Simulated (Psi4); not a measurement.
**CH6Ge (methyl germane): wB97X-V/def2-SVPD**

Wanted: a single-point energy of CH6Ge (methyl germane). The job is set up through a QCSchema input.

The results are computed with Psi4 1.11.

8 further runs of the same task are left out: 7 that didn't finish, 1 set aside as unsound or not needed.

**Measured values to compare with.**

From NIST CCCBDB, for the gas: dipole moment 0.64 D.

The runs below are set against these values where they give the same quantity.

## (1) The structure to begin with

CH6Ge has 8 atoms, charge 0, and is taken as a singlet. SMILES: `[CH3][GeH3]`. The shape is that of a PBE0-D4/def2-TZVP optimisation.

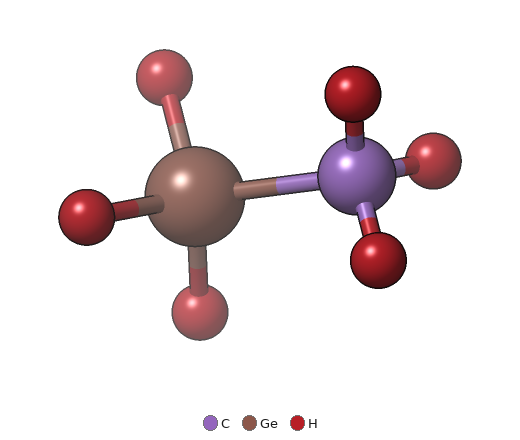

The structure, seen from a chosen angle (carbon purple, germanium brown, hydrogen red).

## (2) The energy at wB97X-V/def2-SVPD

input.json

```json
{
  "schema_name": "qcschema_input",
  "schema_version": 1,
  "molecule": {
    "schema_name": "qcschema_molecule",
    "schema_version": 2,
    "symbols": ["C", "Ge", "H", "H", "H", "H", "H", "H"],
    "geometry": [-0.58751585, 0.35961488, -1.83567996, 0.56105969, -0.34374118, 1.60003111, -2.60801102, 0.7638273, -1.84531756, 0.41347208, 1.98836983, -2.60479849, -0.23545988, -1.26498267, -3.05379742, 0.05801459, 1.9430164, 3.32610695, 3.41492408, -0.90631265, 1.6208181, -0.84225093, -2.64788425, 2.68737952],
    "molecular_charge": 0,
    "molecular_multiplicity": 1,
    "fix_symmetry": "c1"
  },
  "driver": "energy",
  "model": {
    "method": "wb97x-v",
    "basis": "def2-SVPD"
  },
  "keywords": {
    "puream": true,
    "e_convergence": 1e-09,
    "d_convergence": 1e-08,
    "scf_type": "pk",
    "dft_radial_points": 99,
    "dft_spherical_points": 590
  }
}
```

Run with:

```bash
$ psi4 --qcschema input.json -n 1 --memory 1600MB
```

stdout:

```text
[...]
  Running in c1 symmetry.
[...]
  Nuclear repulsion =  119.994906979970438
[...]
  Multiplicity = 1
[...]
  Nalpha       = 22
  Nbeta        = 22
[...]
    Number of basis functions: 106
[...]
   @RKS iter   1: -2116.82383943331979   -2.25270e+00   2.27823e-02 ADIIS/DIIS
[...]
   @RKS iter  10: -2118.21875628124189   -4.13820e-11   7.92847e-09 DIIS
[...]
    Orbital Energies [Eh]
    ---------------------
    Doubly Occupied:
       1A   -398.520474     2A    -49.792261     3A    -44.317631
       4A    -44.317630     5A    -44.317394     6A    -10.278712
       7A     -6.312803     8A     -4.487091     9A     -4.487091
      10A     -4.486493    11A     -1.314888    12A     -1.314887
      13A     -1.314421    14A     -1.312028    15A     -1.312027
      16A     -0.824861    17A     -0.654626    18A     -0.519789
      19A     -0.519763    20A     -0.427662    21A     -0.427651
      22A     -0.416859
[...]
  @RKS Final Energy: -2118.21875628124189
   => Energetics <=
    Nuclear Repulsion Energy =            119.9949069799704375
    One-Electron Energy =               -3187.9288980121755230
    Two-Electron Energy =                1016.1540061408785505
    DFT Exchange-Correlation Energy =     -66.6197440830589329
    Empirical Dispersion Energy =           0.0000000000000000
    VV10 Nonlocal Energy =                  0.1809726931434634
    Total Energy =                      -2118.2187562812418946
[...]
 Multipole Moments:
 ------------------------------------------------------------------------------------
     Multipole            Electronic (a.u.)      Nuclear  (a.u.)        Total (a.u.)
 ------------------------------------------------------------------------------------
 L = 1.  Multiply by 2.5417464519 to convert [e a0] to [Debye]
 Dipole X            :          1.8532170           -1.9366215           -0.0834044
 Dipole Y            :         -1.1349165            1.1858883            0.0509718
 Dipole Z            :          5.5437815           -5.7931803           -0.2493988
 Magnitude           :                                                    0.2678697
[...]
```

The result, in JSON:

```text
{
 "driver": "energy",
 "model": {
  "method": "wb97x-v",
  "basis": "def2-SVPD"
 },
 "success": true,
 "return_result": -2118.218756281242,
 "properties": {
  "calcinfo_nbasis": 106,
  "calcinfo_nmo": 106,
  "calcinfo_nalpha": 22,
  "calcinfo_nbeta": 22,
  "calcinfo_natom": 8,
  "nuclear_repulsion_energy": 119.99490697997044,
  "return_energy": -2118.218756281242,
  "scf_one_electron_energy": -3187.9288980121755,
  "scf_two_electron_energy": 1016.1540061408786,
  "scf_vv10_energy": 0.1809726931434634,
  "scf_xc_energy": -66.61974408305893,
  "scf_dipole_moment": [-0.08340443227719385, 0.05097176332967712, -0.24939883416741804],
  "scf_total_energy": -2118.218756281242,
  "scf_iterations": 10
 }
}
```

Wall time 87 s (1 thread of Intel Xeon 6975P-C (Granite Rapids), shared host); peak memory 0.79 GiB.

## (3) Summary of results

Level: wB97X-V/def2-SVPD.

```
     quantity           value
 total energy  -2118.21876 Eh
dipole moment          0.68 D
  HOMO energy       -11.34 eV
  LUMO energy         1.89 eV
HOMO–LUMO gap        13.23 eV
```

What this shows: The measured dipole moment is 0.64 D (NIST CCCBDB); the computed value is 0.04 D (6 %) too high.
